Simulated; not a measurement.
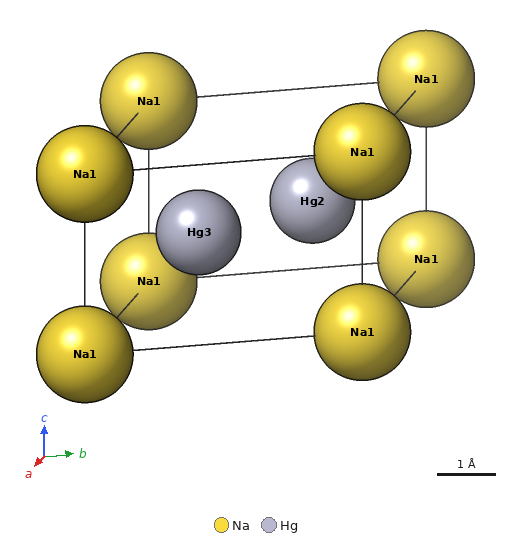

Figure 1. The input geometry (spheres-only view of the cell of the calculation, seen slightly off an axis; atoms are numbered from 1 in the order of the input). An atom can appear more than once, as a periodic image.

# Single-point calculation of NaHg$_{2}$

- system: NaHg$_{2}$ (P6/mmm, 3 atoms in the cell)
- method: DFT r2SCAN, scalar-relativistic, plane waves, PAW, no spin polarisation

The structure derives from an entry of the Crystallography Open Database. It belongs to a series of runs on one base structure; here: bands on a fine mesh, Fermi surface. Figures and captions count atoms from 1; the log counts them from 0 in places.

Input file:
```yaml
crystal:
  lattice:
    - [5.0289980679, 0.0, 0.0]
    - [-2.5144990339, 4.3552400824, 0.0]
    - [0.0, 0.0, 3.2303992473]
  atoms:
    - { symbol: Na, position: [0.0, 0.0, 0.0] }
    - { symbol: Hg, position: [0.3333333333, 0.6666666667, 0.5] }
    - { symbol: Hg, position: [0.6666666667, 0.3333333333, 0.5] }
basis:
  ecutwfc: 500
  ecutrho_ratio: 4
kpoints:
  mp_grid: { grid: [8, 8, 10] }
hamiltonian:
  xc: r2scan
scf:
  occupations: { method: gaussian, width: 0.05 }
output:
  forces: true
  stress: true
  eigenvalues: true
  eigenstates:
    nscf_kmesh: { grid: [14, 14, 18] }
    de_dk: true
    e_range: [-2.5, 2.5]
  write_density: true
  write_potential: true
  elf: true
  volumetric_format: npy
```

Hardware: 4 threads of Arm Neoverse V1, 24 GiB of memory available, shared host.

Run as:
```bash
dft run input.yaml --threads 4 --pin off --max-ram 9216MiB --backend cpu --events-out ev --progress --plain --runs-dir out
```

What the program printed:
```
Engine: dft, aarch64-unknown-linux-gnu
Pseudopotentials: kind: paw
Pseudopotential: Na, paw, valence charge 9, recommended cutoff 500 eV (meta_gga), Na.paw
Pseudopotential: Hg, paw, valence charge 20, recommended cutoff 500 eV (meta_gga), Hg.paw
Functional definition: r2SCAN
  parameter k0 = 0.174
  parameter k1 = 0.065
  parameter a1 = 4.9479
  exchange = r2scan_x(k0 = k0, k1 = k1, a1 = a1)
  correlation = r2scan_c
Crystal: 3 atoms, lattice volume = 70.754 Å³
Basis set: ecut = 500 eV, 1769 PW (Γ), exchange–correlation on 160×160×96 points (64 copies of the dense FFT grid, shifted against one another)
Bands: 30, of which v1, the nominal top of the filled ones, is band 25 counted from 1 (24 counted from 0)
Symmetry: 24 space group operations
Space group: P6/mmm (ITA 191), of the structure as read, at distance tolerance 4.1e-5 Å
k-points: 60 of 640
Non-local potential: Na, projectors of the file, l = 0: 3, l = 1: 2, l = 2: 1
Non-local potential: Hg, projectors of the file, l = 0: 3, l = 1: 2, l = 2: 2, l = 3: 1
PAW form: soft (Blöchl's): semilocal exchange-correlation on the pseudo side does not see the compensation charge
PAW frozen core: Na, regenerated for the run's functional (the file was generated under x = pbe(κ = 0.804, μ = 0.2195149727645171), c = pbe(β = 0.06672455060314922))
PAW frozen core: Hg, regenerated for the run's functional (the file was generated under x = pbe(κ = 0.804, μ = 0.2195149727645171), c = pbe(β = 0.06672455060314922))
PAW one-centre angular grid: Na, 302 points (default); XC on 339 of its mesh's 2595 points in the sphere
PAW one-centre angular grid: Hg, 590 points (default); XC on 160 Gauss nodes
Initial density: superposition of atomic densities (neutral atoms: chi_scale 0, normalization atom), corrected by the library's trained network
Initial wavefunctions: pseudopotential atomic-orbital guess
Functional: x = r2scan, c = r2scan; τ floored in thin density (d = 2e-4 eV/Å³)
SCF iter   1: F=—  HF=-29145.054843 eV  |F-HF|=—  |Δ(HF+E_count)|=         —  Δρ=7.68e-3  dr2=3.83e-2  dr2_τ=7.21e-3  ethr=1.77e-3  ⟨swp⟩=6.2  Hψ=7022  notcnv=0
preconditioner: auto → Kerker (q_TF=auto, 2.566 Å⁻¹)  [metal: Δε(μ)=0.034 eV  Ē_g=11.917 eV  σ=0.050 eV  W_gap=0.37  n_scr=26 (ndim 8)  ℏωp=22.1 eV  f_vac=0.004  D(μ)=1.26/eV (n_scr^D=6)]
SCF iter   2: F=—  HF=-29145.058264 eV  |F-HF|=—  |Δ(HF+E_count)|=   3.42e-3  Δρ=3.65e-3  dr2=1.28e-2  dr2_τ=8.43e-4  ethr=7.81e-5  ⟨swp⟩=2.0  Hψ=3467  notcnv=0  defer=73
SCF iter   3: F=—  HF=-29145.056165 eV  |F-HF|=—  |Δ(HF+E_count)|=   2.10e-3  Δρ=1.22e-3  dr2=2.38e-3  dr2_τ=6.23e-5  ethr=2.62e-5  ⟨swp⟩=2.0  Hψ=2647  notcnv=0  defer=73
SCF iter   4: F=—  HF=-29145.055891 eV  |F-HF|=—  |Δ(HF+E_count)|=   2.74e-4  Δρ=4.44e-4  dr2=4.07e-4  dr2_τ=9.92e-6  ethr=4.86e-6  ⟨swp⟩=2.1  Hψ=1987  notcnv=0  defer=73
SCF iter   5: F=—  HF=-29145.055811 eV  |F-HF|=—  |Δ(HF+E_count)|=   8.03e-5  Δρ=1.91e-4  dr2=6.78e-5  dr2_τ=4.03e-7  ethr=8.31e-7  ⟨swp⟩=2.0  Hψ=2463  notcnv=0  defer=73
SCF iter   6: F=—  HF=-29145.055786 eV  |F-HF|=—  |Δ(HF+E_count)|=   2.52e-5  Δρ=7.49e-5  dr2=3.32e-6  dr2_τ=8.64e-8  ethr=1.38e-7  ⟨swp⟩=2.4  Hψ=2578  notcnv=0  defer=73
SCF iter   7: F=—  HF=-29145.055792 eV  |F-HF|=—  |Δ(HF+E_count)|=   6.94e-6  Δρ=2.95e-5  dr2=6.85e-7  dr2_τ=6.15e-8  ethr=6.78e-9  ⟨swp⟩=2.0  Hψ=2656  notcnv=0  defer=73
SCF iter   8: F=—  HF=-29145.055793 eV  |F-HF|=—  |Δ(HF+E_count)|=   3.00e-7  Δρ=7.04e-6  dr2=3.92e-8  dr2_τ=5.84e-9  ethr=1.40e-9  ⟨swp⟩=2.0  Hψ=2474  notcnv=0  defer=73
SCF iter   9: F=—  HF=-29145.055793 eV  |F-HF|=—  |Δ(HF+E_count)|=   6.59e-9  Δρ=1.84e-6  dr2=4.39e-9  dr2_τ=1.02e-10  ethr=7.99e-11  ⟨swp⟩=2.0  Hψ=2479  notcnv=0  defer=73
SCF iter  10: F=—  HF=-29145.055793 eV  |F-HF|=—  |Δ(HF+E_count)|=   1.67e-9  Δρ=6.39e-7  dr2=3.78e-10  dr2_τ=1.26e-11  ethr=8.97e-12  ⟨swp⟩=2.0  Hψ=2546  notcnv=0  defer=73
SCF iter  11: F=—  HF=-29145.055793 eV  |F-HF|=—  |Δ(HF+E_count)|=  3.64e-10  Δρ=1.59e-7  dr2=1.28e-11  dr2_τ=5.41e-13  ethr=1.00e-12  ⟨swp⟩=2.0  Hψ=2713  notcnv=0  defer=73
SCF iter  12: F=-29145.055793 eV  HF=-29145.055793 eV  |F-HF|=2.91e-11  |Δ(HF+E_count)|=  6.18e-11  Δρ=4.75e-8  dr2=1.11e-12  dr2_τ=1.10e-13  ethr=1.00e-12  ⟨swp⟩=9.7  Hψ=8025  notcnv=0
SCF 1 converged in 12 iterations: F = -29145.055793 eV  dr2 = 1.11e-12
  greatest PAW one-centre occupation: 1.001 electrons in one spin orbital (limit 2), on the Hg atom at site 2 (counted from 0), in its partial waves of l = 0
```

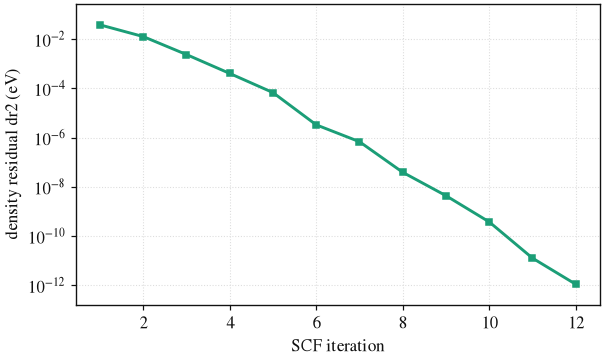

Figure 2. Convergence of the self-consistent field: density residual dr2 against the SCF iteration. The residual falls at every step.

```
NSCF: frozen V_eff on 240 k-points
SCF converged after 12 iterations
Free energy (F): -29145.055793 eV
Harris-Foulkes:  -29145.055793 eV  (|F-HF|=2.91e-11)
Internal energy: -29145.054113 eV  (E = F + TS)
E sigma→0 (E₀):  -29145.054953 eV
Entropy (-TS):   -0.001680 eV (-0.560 meV/atom)
Fermi energy:    11.300888 eV
--- Per-component energies (eV) ---
  E_band       = -1136.655652
  E_kinetic    = 1330.818808
  E_local      = -6894.836267  (includes V_loc(G=0)·N_el)
  E_nonlocal   = 261.284505
  E_hartree    = 2866.079118
  E_xc         = -454.738513
  E_vxc        = -637.884471  (∫ρ·V_xc dr)
  E_paw        = -20209.910306  (= ΣΔE_a)
  E_vpaw       = -973.946777  (= ΣTr[D̂ρ^β])
  E_aug_tail   = 0.000758  (compensation charges beyond the density's cutoff)
  E_vtau       = 45.749548  (kinetic-family band-sum trace: ∫τ·v_τ [+ j·A + Jᵃ·Aᵃ] dr)
  E_ewald      = -6043.428094
  E_core_change = -0.324123  (= ΣΔE_core)
  E_smearing   = -0.001680  (= −TS)
  E_closure    = -0.000000  (closes the sum)
  Σ components = -29145.055793   (vs F -29145.055793, Δ=0.00e0)
--- Forces (eV/Å), atoms counted from 1 ---
  atom   1  Na     0.00000000     0.00000000     0.00000000
  atom   2  Hg    -0.00000000    -0.00000000     0.00000000
  atom   3  Hg    -0.00000000     0.00000000     0.00000000
  max |Σ_I F_I| component: 3.70e-17 eV/Å
--- Stress (GPa, compression-positive) ---
        1.419023       0.000000       0.000000
       -0.000000       1.419023       0.000000
        0.000000       0.000000       0.779580
  P = ⅓ Tr σ = 1.2059 GPa (12.059 kbar)
--- Band table (eV; the first three rows and the last of 60) ---
  k-point 0: bands = ["-106.3855", "-106.3816", "-54.2304", "-54.2304", "-54.1760", "-54.1760", "-54.1744", "-54.1651", "-43.9265", "-14.3374", "-14.3374", "-14.3343", "2.5600", "2.9468", "3.4521", "3.4521", "3.4743", "3.7376", "3.7376", "3.8510", "3.8510", "4.4451", "4.4451", "11.1603", "12.5410", "12.5410", "15.2212", "15.2212", "15.7567", "18.9897"]
  k-point 1: bands = ["-106.3855", "-106.3816", "-54.2303", "-54.2303", "-54.1762", "-54.1758", "-54.1758", "-54.1669", "-43.9262", "-14.3414", "-14.3365", "-14.3365", "2.6129", "3.1351", "3.4535", "3.4535", "3.6049", "3.7470", "3.7470", "3.7862", "3.7862", "4.4034", "4.4034", "11.2599", "12.7523", "12.7523", "15.3651", "15.3651", "15.8871", "17.4341"]
  k-point 2: bands = ["-106.3854", "-106.3815", "-54.2299", "-54.2299", "-54.1810", "-54.1755", "-54.1755", "-54.1716", "-43.9252", "-14.3601", "-14.3342", "-14.3342", "2.7136", "3.4428", "3.4428", "3.6396", "3.6396", "3.7383", "3.7728", "3.7728", "3.9589", "4.2953", "4.2953", "11.5829", "13.3385", "13.3385", "14.9598", "15.7837", "15.7837", "16.2763"]
  k-point 59: bands = ["-106.3835", "-106.3829", "-54.2336", "-54.2065", "-54.1972", "-54.1894", "-54.1881", "-54.1700", "-43.9225", "-14.4080", "-14.3290", "-14.3288", "2.8502", "2.9684", "3.2299", "3.2846", "3.4170", "3.5915", "4.1748", "4.6293", "4.6635", "4.8961", "8.4517", "8.9410", "11.4060", "11.5429", "12.1126", "16.3330", "18.2130", "20.1700"]
--- Fermi surface from the table of eigenstates, both spin states counted (twice the sheets' area in a run without spin) ---
  How far the three rows differ hints at the mesh's error and does not bound it.
  reading                E - E_F (eV)   area (Å⁻²)  resistivity times mean free path along x, y, z (Ω·m²), under one mean free path over the surface
  by tetrahedra               -0.0223       24.181  1.3984e-15  1.3984e-15  1.0608e-15
  by the states' slopes  not read: the table lacks a row of a band that the level cuts (widen output.eigenstates.e_range, raise output.eigenstates.top_band)
  on every second point       -0.0248       23.249  1.3422e-15  1.3422e-15  1.2636e-15
```

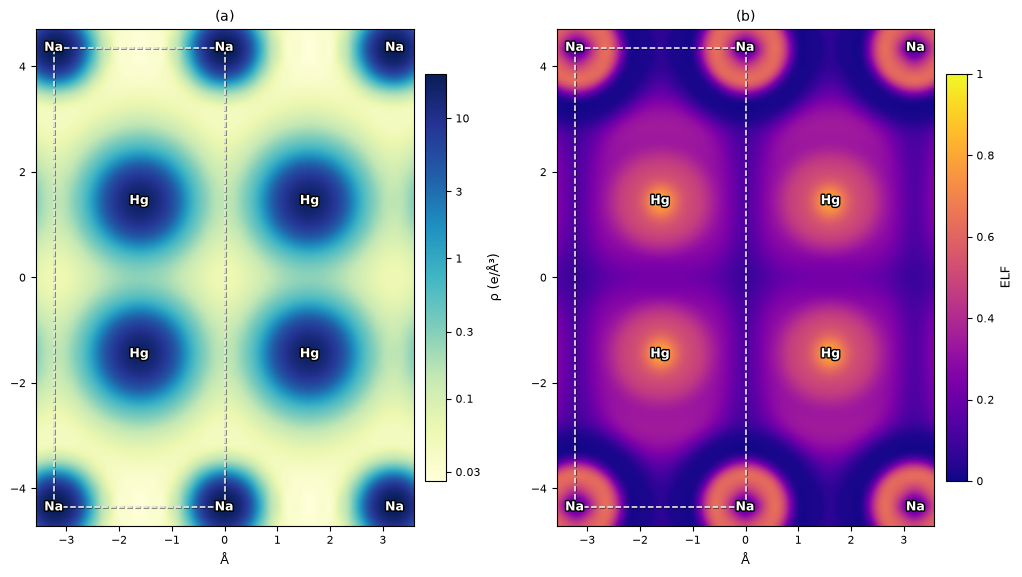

Figure 3. (a) valence pseudo-density; (b) ELF on the (110) plane of the conventional cell. Atoms in the plane: Na and Hg. Hg–Hg (2.90 Å): the density is about 0.27 e/Å³ at the midpoint; the ELF is about 0.20 at the midpoint; no localised pair between them. Na–Na (3.23 Å): the density is about 0.03 e/Å³ at the midpoint; the ELF is about 0.05 at the midpoint (no localised pair between them). Na–Hg (3.32 Å): ρ at the midpoint is about 0.09 e/Å³, with its minimum of 0.05 e/Å³ about 1.3 Å from Na; the ELF is about 0.25 at the midpoint (no shared electron pair). Away from the nuclei the density in this plane falls to 0.03 e/Å³ at its lowest. The strong features right at Na and Hg lie inside the PAW spheres (semicore, d or f shells) and say nothing about bonding. The fields are those of the smooth PAW valence density.

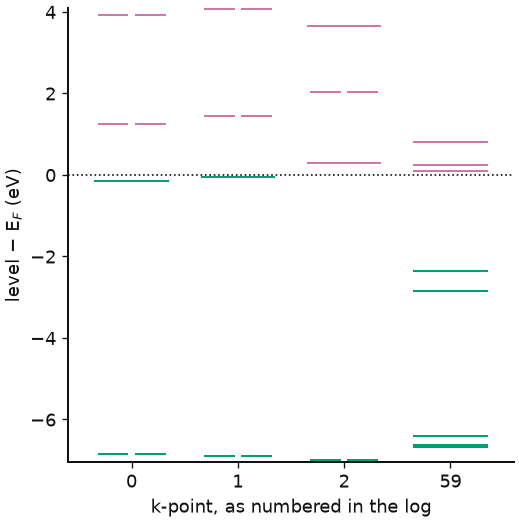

Figure 4. Kohn–Sham levels near the Fermi level (dotted) at the few k-points that the log prints; levels within 0.02 eV of each other stand side by side. The system is metallic on the full mesh.

Summary:

| quantity | value |
| --- | --- |
| outcome | converged |
| space group (tolerance 0.01 Å) | P6/mmm (191) |
| electrons treated | 49 |
| free energy | −29145.0558 eV |
| Fermi energy | 11.301 eV |
| gap on the k-point mesh | none (metallic) |
| pressure | 1.21 GPa |
| largest force (length of the vector) | under 0.001 eV/Å |
| wall time | 19 s (CPU time 60 s) |
| peak memory | 0.72 GiB |

Notes:

Spin–orbit coupling is left out, which matters for Hg.
